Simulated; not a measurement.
# Charge state +1 of H_i (antibonding, by P) in BP (F-43m), part 2 of 2

Aim: the structure, spin and electronic states of H_i (antibonding, by P) in BP (F-43m) with charge +1. The model is a cell of 54 host atoms with 1 H put in.

Plane-wave PAW DFT, r2SCAN and HSE06; relaxation and single points of a defect supercell at fixed charge in a uniform background.

So far. Step 2 (Relaxing the atoms, r2SCAN): Among the atoms that came to bonding distance: B17–H55 1.28 Å (from 2.01).

In doubt: a hybrid run on one k-point (step 3), which bears on gaps, levels and energies.

### Step 3. Relaxing the atoms, HSE06

Level of this step: plane-wave PAW DFT, HSE06; relaxation of all atoms of a supercell at fixed charge in a uniform background; PAW set soft_1.

A change of functional changes the forces, most of all where a carrier localises, so the structure is relaxed again under HSE06.

The sampling is now one point at (¼, ¼, ¼).

The input, qp1.hrelax/input.yaml:

```yaml
crystal:
  checkpoint: "../qp1.relax.run"
  host: checkpoint
total_charge: 1
basis:
  ecutwfc: 420
  xc_grid: 2
hamiltonian:
  xc: hse06
  pseudopotentials: { kind: paw, paw: { folder: soft_1 } }
kpoints:
  mp_grid: { grid: [1, 1, 1], shift: [0.25, 0.25, 0.25] }
scf:
  occupations: { method: fixed }
  max_iter: 80
output:
  forces: true
  charged_corrections:
    epsilon: 9.31
    static_epsilon: 9.42
    defect_position: [0.189277, 0.522611, 0.522611]
relax:
  f_tol: 0.03
  max_steps: 40
  escape_saddle: false
checkpoint:
  write: "../qp1.hrelax.run"
  compress: false
  write_wavefunctions: true
  write_every: 100000
```

Launch:

```console
$ dft run input.yaml --threads 4 --pin off --max-ram 14131MiB --backend cpu --events-out ev --progress --plain --runs-dir out
```

Numbers of over 12 decimals in the logs are rounded to 6 here.

Output:

```text
[...]
Warning: kpoints.mp_grid.shift: disabling space-group detection — at a shift other than 0 and half a step a hybrid functional's run that is held to the crystal's symmetry can end above its lowest state, and by default nothing tells of it, so the full k-mesh [...]
crystal.checkpoint: the structure is that of <dir>, a `relax` run, at its step 13: its result, under r2scan at a charge of 1 e; 55 atoms read, 0 with a starting moment; this deck's functional is hse06; no density is read with it (checkpoint.read); [...]
exact exchange: scf.exx.singularity resolves to wigner_seitz, which cuts the screened interaction at the faces of the exchange supercell's Wigner-Seitz cell, so that each pair interacts once, at the shortest of its separations (the periodic images that this [...]
[...]
davidson cushion auto → on  (no smearing: the cushion is to keep the highest requested band from converging to the state above it; pin scf.eigensolver.cushion to override)
Crystal: 55 atoms, lattice volume = 630.129 Å³
Basis set: ecut = 420 eV, 12339 PW (Γ), exchange–correlation on 144×144×144 points (8 copies of the dense FFT grid, shifted against one another)
Bands: 163, of which v1, the nominal top of the filled ones, is band 108 counted from 1 (107 counted from 0)
Symmetry: 1 space group operations
k-points: 1
[...]
SCF iter   1: F=—  HF=-24672.358374 eV  |F-HF|=—  |Δ(HF+E_count)|=         —  Δρ=9.67e-2  dr2=6.68e1  ethr=1.00e-1  ⟨swp⟩=8.0  Hψ=652  notcnv=0
[...]
SCF iter  13: F=-24651.396789 eV  HF=-24651.396789 eV  |F-HF|=6.25e-9  |Δ(HF+E_count)|=   1.29e-8  Δρ=1.28e-6  dr2=1.69e-8  ethr=5.41e-11  ⟨swp⟩=4.0  Hψ=444  notcnv=0
SCF 1 converged in 13 iterations: F = -24651.396789 eV  dr2 = 1.69e-8
[...]
Exchange kernel: α = 0.2500, screened, ω = 0.2079 Å⁻¹, Wigner–Seitz truncation, v(0) = 835.3300 eV·Å³, q-mesh 1×1×1, nearest image of the exchange supercell L = 9.62 Å, pair-density grid 36×36×36, without the augmentation charges, whose exchange is taken in [...]
Frozen-core exchange: fock
[...]
SCF iter   8: F=-24670.470030 eV  HF=-24670.470032 eV  |F-HF|=2.18e-6  |Δ(HF+E_count)|=   3.05e-5  Δρ=1.77e-5  dr2=9.34e-6  ethr=4.25e-8  ⟨swp⟩=3.0  Hψ=400  notcnv=0
SCF 2 stopped early in 8 iterations: F = -24670.470030 eV  dr2 = 9.34e-6
  Residual-converged pass: ⟨swp⟩=4.0  Hψ=476  notcnv=0  max |occ|·‖R‖ = 5.6e-6 eV (tolerance 6.7e-6 eV)  dr2=9.14e-6  dr2_onsite=3.37e-8  max |Δocc| = 0.0e0
hybrid outer 1: dexx = +7.521e-2 eV, tail = 2.56e-5 eV
SCF iter   1: F=—  HF=-24670.469782 eV  |F-HF|=—  |Δ(HF+E_count)|=         —  Δρ=2.16e-5  dr2=8.25e-6  ethr=5.92e-8  ⟨swp⟩=5.0  Hψ=368  notcnv=0
[...]
SCF iter   4: F=-24670.469781 eV  HF=-24670.469781 eV  |F-HF|=6.08e-9  |Δ(HF+E_count)|=   2.97e-8  Δρ=9.65e-7  dr2=1.12e-8  ethr=4.65e-11  ⟨swp⟩=4.0  Hψ=435  notcnv=0
SCF 3 converged in 4 iterations: F = -24670.469781 eV  dr2 = 1.12e-8
[...]
hybrid outer 2: dexx = +7.632e-7 eV, tail = 2.31e-8 eV, Δε = 5.40e-4 eV (about 2.22e-5 eV left of the loop's levels), ΔF = 3.22e-3 eV/Å (tail 4.61e-4)
relax step   1: F+E_penalty+E_count = -24670.46978068 eV  Δ(F+E_penalty+E_count) = +0.000e0 eV  max|allowed force component| = 2.904e-1 eV/Å  Δτ_max = 0.0000 Å  (25 SCF iters, accepted)
[...]
relax step   2: F+E_penalty+E_count = -24670.48810235 eV  Δ(F+E_penalty+E_count) = -1.832e-2 eV  max|allowed force component| = 1.365e-1 eV/Å  Δτ_max = 0.0159 Å  (10 SCF iters, dr2 threshold 5.27e-6 eV, accepted)
relax step   3: F+E_penalty+E_count = -24670.49618742 eV  Δ(F+E_penalty+E_count) = -8.085e-3 eV  max|allowed force component| = 9.498e-2 eV/Å  Δτ_max = 0.0247 Å  (10 SCF iters, dr2 threshold 1.17e-6 eV, accepted)
relax step   4: F+E_penalty+E_count = -24670.49814456 eV  Δ(F+E_penalty+E_count) = -1.957e-3 eV  max|allowed force component| = 5.180e-2 eV/Å  Δτ_max = 0.0187 Å  (9 SCF iters, dr2 threshold 1.99e-6 eV, accepted)
[...]
relax step   5: F+E_penalty+E_count = -24670.50045440 eV  Δ(F+E_penalty+E_count) = -2.310e-3 eV  max|allowed force component| = 2.656e-2 eV/Å  Δτ_max = 0.0373 Å  (11 SCF iters, accepted)
hybrid SCF converged: 2 outer / 11 inner (+0 warm-up), last move |dexx| = 2.21e-8 eV, tail = 7.17e-8 eV
Stability not checked: this state was not tested for a lower state beside it, because the functional holds exact exchange (a hybrid, or Hartree-Fock), whose exchange loop this test does not read (fock_operator; see scf.lower_state_search)
Free energy (F): -24670.500454 eV
[...]
Internal energy: -24670.500454 eV  (E = F + TS)
E sigma→0 (E₀):  -24670.500454 eV
Fermi energy:    8.521555 eV
[...]
--- Forces (eV/Å), atoms counted from 1 ---
  atom   1  B     -0.00545047    -0.00733091    -0.00689556
  atom   2  P      0.00860813     0.00675551     0.00700814
  [... 1 atom left out ...]
  atom   4  P      0.00222593     0.01068092     0.00253129
  [... 3 atoms left out ...]
  atom   8  P      0.00159544     0.00311878     0.01037390
  [... 1 atom left out ...]
  atom  10  P      0.02655097    -0.02575465    -0.02110759
  atom  11  B     -0.00654925    -0.01112402    -0.00877697
  [... 3 atoms left out ...]
  atom  15  B     -0.00550986    -0.00801966    -0.01086281
  [... 1 atom left out ...]
  atom  17  B      0.01483244     0.01258992     0.01921656
  [... 11 atoms left out ...]
  atom  29  B     -0.01743547    -0.00254891    -0.01598272
  [... 3 atoms left out ...]
  atom  33  B     -0.01543101    -0.01750799    -0.00419522
  [... 12 atoms left out ...]
  atom  46  P     -0.00064826     0.00358926     0.00478789
  [... 8 atoms left out ...]
  atom  55  H     -0.01361275     0.01237914    -0.00174288
  max |Σ_I F_I| component: 6.80e-4 eV/Å
--- Charged-cell corrections in eV (Makov–Payne, q = +1.000 e, ε = 9.420) ---
[...]
E_corr1          = +0.257494  (monopole, q²α_M/2εL)
[...]
--- Band table (eV) ---
[...]
guard bands above this table: 15 of the run's 163 bands. The solve was not asked for them (output.publish_guard_bands: true or output.eigenvalues: true publishes all)
--- Relaxed structure (5 steps of the walk, 5 accepted, 0 SCFs on fresh bases) ---
  F+E_penalty+E_count = -24670.50045440 eV   max|allowed force component| = 2.656e-2 eV/Å
  atoms:
    - { symbol: B, position: [0.002510, -0.000617, -0.001902] }
    - { symbol: P, position: [0.252649, 0.249063, 0.247683] }
    [... 1 atom left out ...]
    - { symbol: P, position: [0.251663, 0.251189, 0.580063] }
    [... 3 atoms left out ...]
    - { symbol: P, position: [0.251833, 0.581429, 0.249725] }
    [... 1 atom left out ...]
    - { symbol: P, position: [0.286905, 0.571876, 0.570418] }
    - { symbol: B, position: [0.001019, 0.333480, 0.665429] }
    [... 3 atoms left out ...]
    - { symbol: B, position: [0.001090, 0.666728, 0.332108] }
    [... 1 atom left out ...]
    - { symbol: B, position: [-0.026297, 0.674580, 0.672971] }
    [... 11 atoms left out ...]
    - { symbol: B, position: [0.342719, 0.327509, 0.664705] }
    [... 3 atoms left out ...]
    - { symbol: B, position: [0.343395, 0.665886, 0.325820] }
    [... 12 atoms left out ...]
    - { symbol: P, position: [0.906883, 0.582627, 0.581307] }
    [... 8 atoms left out ...]
    - { symbol: H, position: [0.113049, 0.593917, 0.585736] }
```

It took 3.8 min on 4 threads of Arm Neoverse V2, shared host; peak memory 1.3 GiB.

The steps of the relaxation:

| step | energy less that of the first step (eV) | largest force component (eV/Å) |
| --- | --- | --- |
| 1 | 0.0000 | 0.2904 |
| 2 | -0.0183 | 0.1365 |
| 3 | -0.0264 | 0.0950 |
| 4 | -0.0284 | 0.0518 |
| 5 | -0.0307 | 0.0266 |

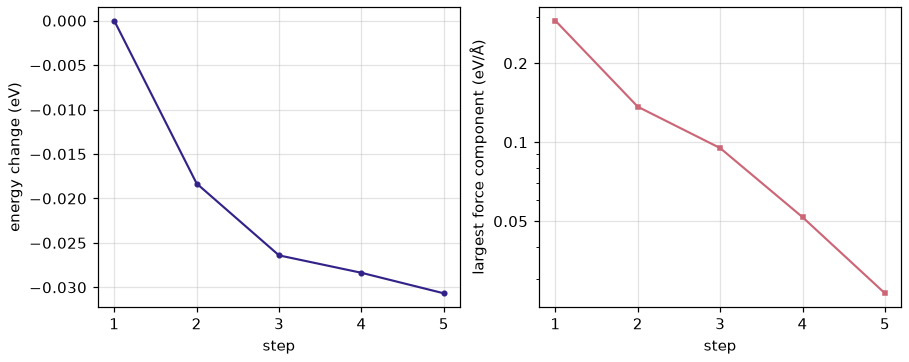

Energy and largest force along the relaxation.

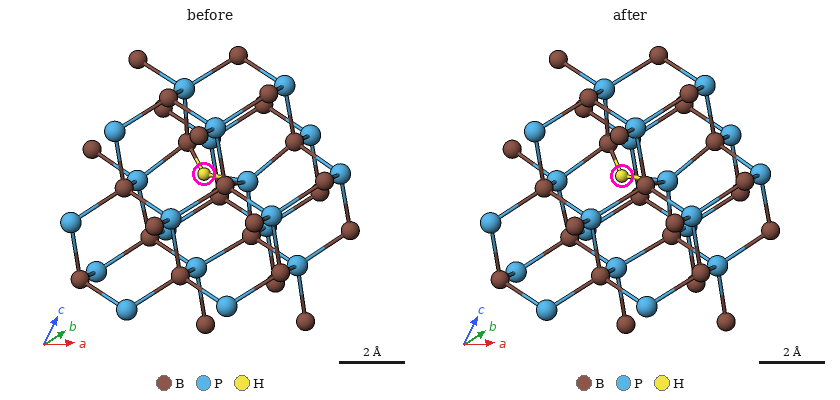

Before and after: the atoms that start within 5 Å of the centre. H55, which moves most, is ringed if it is among them.

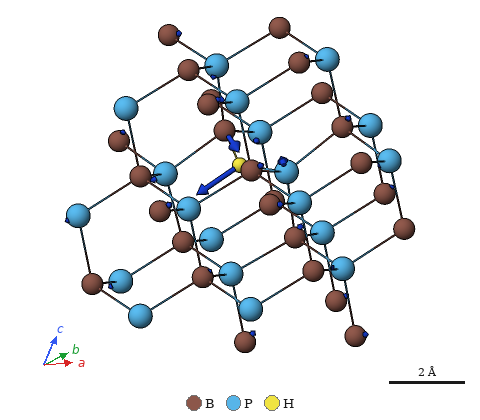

Displacements in the relaxation near the centre, exaggerated; the longest in the cell stands for 0.10 Å.

The atoms that moved most (Å):

| atom | dx | dy | dz | length |
| --- | --- | --- | --- | --- |
| H55 | -0.069 | -0.033 | -0.057 | 0.096 |
| B17 | -0.040 | 0.021 | 0.022 | 0.051 |
| P10 | 0.023 | -0.009 | -0.007 | 0.026 |
| P46 | -0.007 | -0.010 | -0.009 | 0.015 |
| B33 | 0.012 | 0.007 | 0.001 | 0.014 |
| B29 | 0.010 | 0.002 | 0.010 | 0.014 |
| B23 | 0.010 | 0.005 | 0.008 | 0.013 |
| B31 | 0.010 | 0.007 | 0.005 | 0.013 |

The largest force component ends at 0.0266 eV/Å, within the tolerance of 0.03 eV/Å. The energy fell by 0.03 eV.

Neighbours of H55 at the end:

| atom | distance (Å) |
| --- | --- |
| B17 | 1.261 |
| P10 | 1.515 |
| P46 | 2.063 |
| B33 | 2.431 |
| B29 | 2.470 |
| P52 | 2.717 |
| P48 | 2.753 |
| B15 | 2.788 |
| B11 | 2.826 |

### Step 4. Levels and charges at this geometry

The relaxed structure is kept and the sampling changed to a 2×2×2 shifted mesh. This run also reports how far each state near the gap is spread.

The sampling is now a 2×2×2 shifted mesh.

The input, qp1.hyb/input.yaml:

```yaml
crystal:
  checkpoint: "../qp1.hrelax.run"
  host: checkpoint
total_charge: 1
basis:
  ecutwfc: 420
  xc_grid: 2
hamiltonian:
  xc: hse06
  pseudopotentials: { kind: paw, paw: { folder: soft_1 } }
kpoints:
  mp_grid: { grid: [2, 2, 2], shift: [0.5, 0.5, 0.5] }
scf:
  occupations: { method: fixed }
  max_iter: 80
output:
  forces: true
  charged_corrections:
    epsilon: 9.31
    static_epsilon: 9.42
    defect_position: [0.189277, 0.522611, 0.522611]
  eigenvalues: true
  eigenstates: { localisation: true }
  populations: true
checkpoint:
  read: "../qp1.hrelax.run"
  write: "../qp1.hyb.run"
  compress: false
  write_wavefunctions: false
  write_every: 100000
```

Output:

```text
[...]
Crystal: 55 atoms, lattice volume = 630.129 Å³
Basis set: ecut = 420 eV, 12339 PW (Γ), exchange–correlation on 144×144×144 points (8 copies of the dense FFT grid, shifted against one another)
Bands: 163, of which v1, the nominal top of the filled ones, is band 108 counted from 1 (107 counted from 0)
Symmetry: 1 space group operations
[...]
k-points: 4 of 8 (time reversal used)
[...]
Stability of the state it starts from, as read at its close in the unpolarized treatment: not read, because the functional holds exact exchange (a hybrid, or Hartree-Fock), whose exchange loop this test does not read (fock_operator)
[...]
SCF iter   5: F=-24659.293070 eV  HF=-24659.293117 eV  |F-HF|=4.70e-5  |Δ(HF+E_count)|=   2.69e-4  Δρ=9.31e-5  dr2=8.34e-5  ethr=5.96e-7  ⟨swp⟩=3.5  Hψ=1713  notcnv=0
SCF 1 stopped early in 5 iterations: F = -24659.293070 eV  dr2 = 8.34e-5
[...]
Frozen-core exchange: fock
[...]
[... 8 atoms left out ...]
  atom  55  H     -0.18152768     0.15371183     0.15122019
  max |Σ_I F_I| component: 4.17e-5 eV/Å
--- Charged-cell corrections in eV (Makov–Payne, q = +1.000 e, ε = 9.310 of the electrons, 9.420 with the ions) ---
[...]
E_corr1          = +0.260537  (monopole, q²α_M/2εL)
  F Makov-Payne    = n/a  (the rows are of the electrons' constant alone; dft place-levels tells what screens the charge)
[...]
--- Band table (eV) ---
[...]
[... further k-points left out ...]
--- Löwdin populations: 55 sites ---
  site symbol       q [e]
     0      B      3.6242
     1      P      4.2874
  [... 1 atom left out ...]
     3      P      4.2968
  [... 3 atoms left out ...]
     7      P      4.2979
  [... 1 atom left out ...]
     9      P      4.1554
    10      B      3.6284
  [... 3 atoms left out ...]
    14      B      3.6286
  [... 1 atom left out ...]
    16      B      3.4841
  [... 11 atoms left out ...]
    28      B      3.6415
  [... 3 atoms left out ...]
    32      B      3.6405
  [... 12 atoms left out ...]
    45      P      4.2610
  [... 8 atoms left out ...]
    54      H      0.8919
  spilling = 0.007938 (of n_electrons = 216.000000)
[key lines of the parts left out:]
Free energy (F): -24677.864569 eV
Fermi energy:    8.568538 eV
```

The job ended after 5.6 min (4 threads; peak memory 7.4 GiB).

Under HSE06 at a 2×2×2 shifted mesh the largest force component on this structure is 0.31 eV/Å, so it isn't at rest in these settings.

States next to the filling edge at the first k-point, on the run's own zero (eigenstates.tsv). The participation number counts the atoms that a state is spread over, of 55; bands count from 0.

| spin | band | energy (eV) | occupation | participation | largest share on | share |
| --- | --- | --- | --- | --- | --- | --- |
| both | 102 | 7.244 | 2.00 | 47.5 | B23 | 0.03 |
| both | 103 | 7.609 | 2.00 | 53.2 | B1 | 0.02 |
| both | 104 | 7.615 | 2.00 | 53.0 | B45 | 0.02 |
| both | 105 | 7.917 | 2.00 | 52.5 | B45 | 0.03 |
| both | 106 | 8.566 | 2.00 | 52.5 | B37 | 0.02 |
| both | 107 | 8.569 | 2.00 | 52.6 | B37 | 0.02 |
| both | 108 | 10.553 | 0.00 | 14.6 | P10 | 0.19 |
| both | 109 | 11.178 | 0.00 | 52.2 | P10 | 0.03 |
| both | 110 | 11.308 | 0.00 | 53.9 | P46 | 0.02 |
| both | 111 | 11.387 | 0.00 | 49.2 | P38 | 0.03 |
| both | 112 | 11.581 | 0.00 | 49.9 | B17 | 0.04 |

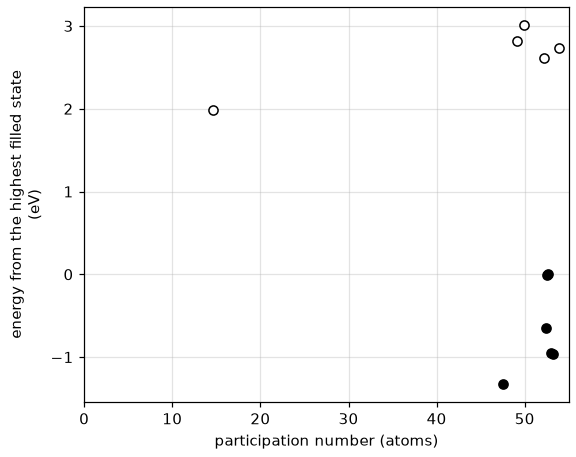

States next to the filling edge at the first k-point: energy against spread. Filled marks are occupied, open marks empty.

Under HSE06 at the first k-point of a 2×2×2 shifted mesh, the highest filled state is spread over 53 of 55 atoms, and the lowest empty one, 1.98 eV above it, is spread over 15 of 55 atoms.

Valence electrons by atom (Löwdin), nearest atoms first, with the excess over far atoms of the same element, which can also hold differences between inequivalent host sites (the log counts sites from 0):

| atom | distance from the centre (Å) | electrons | excess |
| --- | --- | --- | --- |
| H55 | 0.92 | 0.892 | - |
| P10 | 1.55 | 4.155 | -0.132 |
| B29 | 2.06 | 3.642 | 0.015 |
| B33 | 2.08 | 3.640 | 0.014 |
| B17 | 2.15 | 3.484 | -0.142 |
| P4 | 2.19 | 4.297 | 0.010 |
| P8 | 2.20 | 4.298 | 0.011 |
| P46 | 2.29 | 4.261 | -0.026 |

From the caveats of place-levels on the HSE06 run of this state at a 2×2×2 shifted mesh, each cut to its opening words:

- charge +1: how wide its charge is, is not read beside other atoms or cores, and a band state would take no correction

### Step 5. Summary of results

```yaml
charge: +1
total_moment: none, the run has no spin polarisation
energy_gained_in_the_first_finished_relaxation_of_this_state_as_set_up: 2.66 eV, from the start as set up
largest_displacement_from_the_places_given_at_the_start_hse06: 0.94 Å, counted against the far atoms
neighbours_of_h55_hse06: B 1.26, P 1.52, P 2.06, B 2.43, B 2.47, P 2.72, P 2.75 Å
correction_by_place_levels_image_charge_and_alignment_hse06: 0.29 eV
highest_filled_state_at_the_first_k_point: spread over 53 of 55 atoms
lowest_empty_state_at_the_first_k_point: 1.98 eV above it, spread over 15 of 55 atoms
```

**Reading.** At charge +1 the cell relaxes by 2.66 eV from its start (a figure that depends in part on that start) in its first finished relaxation; after the last one (HSE06) atoms stand up to 0.94 Å from the places given at the start; at the first k-point the highest filled state is spread over 53 of 55 atoms and the lowest empty one lies 1.98 eV above it. place-levels (HSE06) holds charge +1 at 0 μB, and puts (+1/0) at 1.11 eV (no change of the lowest state) above the valence top, with a gap of 1.87 eV. The energy fell by 2.658 eV from the randomly displaced start; against the sites as typed, H55 ends farthest off, by 0.99 Å, once the mean shift is taken out. H55 ends 0.99 Å from where it was put, so the defect's name tells the start alone. Under HSE06, from the first step to the last the energy fell by 0.031 eV, and the largest move was 0.10 Å (H55). Judged within 0.08 Å, the space group went from P1 to Cm. Limits: force components of up to 0.31 eV/Å remain in a run at the final settings.

[Logs are printed without paths, hosts, clocks, repeated set-up lines and the standing remarks that a program may print on its own settings, such as how far it seeks lower states.]

[Hosts, paths, dates, database ids (printed as entryN), source tags and the programs' standing remarks are cut or masked in the printed files.]

[A defect's name tells the site on which it was built; relaxed atoms can leave that site.]

[For some hosts the program warned that the k-mesh of the response run may be too coarse for force constants and the static dielectric constant; such warnings are not shown here.]
